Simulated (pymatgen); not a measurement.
# X-ray and neutron powder patterns of Mo₂HO₆

Mo₂HO₆ (space group Pm, No. 6), a = 3.843 Å, b = 3.812 Å, c = 8.037 Å and β = 103.7° (computed by DFT). The two patterns below are simulations from the same structure, for Ag Kα radiation (0.5609 Å) and neutrons of 2.0775 Å (without magnetic scattering). The axis d doesn’t depend on the wavelength, so lines of the same planes stand at the same place.

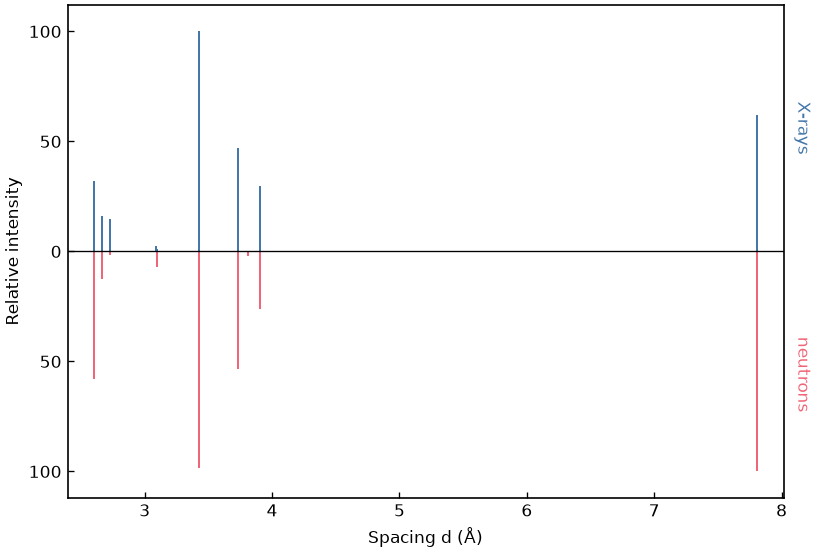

In the range that both cover, (011) (d = 3.426 Å) is the strongest line with X-rays and (001) (d = 7.807 Å) with neutrons. (001) goes from 62 % with X-rays to 100 % with neutrons. (101̄) goes from 44 % with X-rays to 17 % with neutrons. X-rays scatter from electrons, so Mo with 42 of them outweighs H with 1, and the atoms' scattering falls off towards small d. Neutrons scatter from nuclei, without such a fall-off, and with scattering lengths that have nothing to do with the number of electrons: 6.7 fm for Mo, 5.8 fm for O and −3.7 fm for H. The negative sign of H means a phase opposite to that of the other nuclei. The X-ray pattern was computed with B factors of 1.5 to 2.0 Å², the neutron pattern with the atoms at rest. Both patterns are scaled to their strongest line in the range shown; lines under about 1 % are missing. The structure is taken as given: this run doesn't tell whether it is the form that the compound takes at room conditions.

Measured cost of the runs behind these results (pymatgen, Mo2HO6), all on 1 thread of Arm Neoverse V2, shared host:

| run | wall time |
| --- | --- |
| X-ray powder pattern | 1.2 s |
| neutron powder pattern | 1.5 s |
